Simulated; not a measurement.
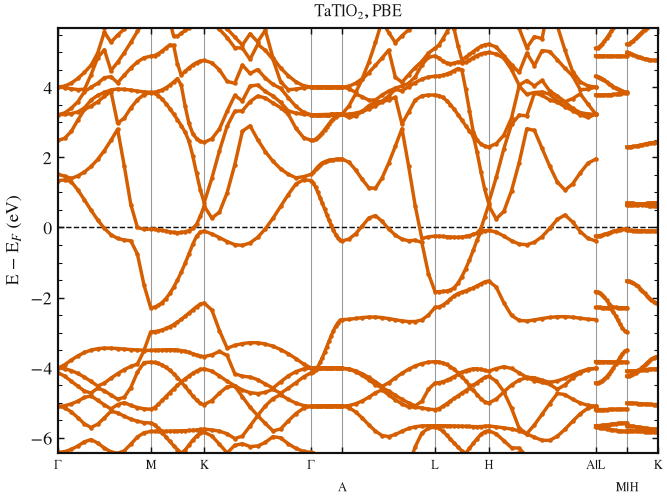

Band structure. Energies are counted from the Fermi level.

> Which Bravais lattice do the labels of the path belong to?

A hexagonal (primitive) lattice: the path Γ–M–K–Γ–A–L–H–A|L–M|H–K runs through the special points of its Brillouin zone.

The input:

```
crystal:
  lattice:
    - [3.0388797531, 0.0, 0.0]
    - [-1.5194398765, 2.6317470652, 0.0]
    - [0.0, 0.0, 7.8194897747]
  atoms:
    - { symbol: Ta, position: [0.0, 0.0, 0.5] }
    - { symbol: Tl, position: [0.6666666667, 0.3333333333, 0.0] }
    - { symbol: O, position: [0.6666666667, 0.3333333333, 0.6550170245] }
    - { symbol: O, position: [0.6666666667, 0.3333333333, 0.3449829755] }
basis:
  ecutwfc: 420
kpoints:
  mp_grid: { grid: [18, 18, 6] }
  band_path:
    path:
      - [[0.0, 0.0, 0.0], [0.5, 0.0, 0.0], [0.33333333, 0.33333333, 0.0], [0.0, 0.0, 0.0], [0.0, 0.0, 0.5], [0.5, 0.0, 0.5], [0.33333333, 0.33333333, 0.5], [0.0, 0.0, 0.5]]
      - [[0.5, 0.0, 0.5], [0.5, 0.0, 0.0]]
      - [[0.33333333, 0.33333333, 0.5], [0.33333333, 0.33333333, 0.0]]
    npoints: 14
hamiltonian:
  xc: pbe
scf:
  occupations: { method: gaussian, width: 0.1 }
  n_extra_bands: 10
output:
  forces: true
  stress: true
  eigenvalues: true
  populations: true
  dos: { projected: true, de: 0.02, nscf_kmesh: { grid: [22, 22, 8] } }
  bader: true
  write_density: true
  write_potential: true
  elf: true
  volumetric_format: npy
```

Launched with:
```bash
dft run input.yaml --threads 1 --pin off --max-ram 2048MiB --backend cpu --events-out ev --progress --plain --runs-dir out
```

> Is there a gap at the Fermi level?

A metal: 2 bands cross the Fermi level along this path.

> Which levels at K lie nearest to the Fermi level?

At K the nearest levels lie 0.10 eV below and 0.61 eV above the Fermi level.

The structure is an invented one, so it need not be a known or stable phase. Spin-orbit coupling is left out, which matters for Tl and Ta.

Timing: the PBE single point behind this (4 atoms in its input) took 1.7 min of wall time on one thread of Arm Neoverse V2, with a peak memory of 0.56 GiB. The host was shared, so the time is rough. The program was a development build.
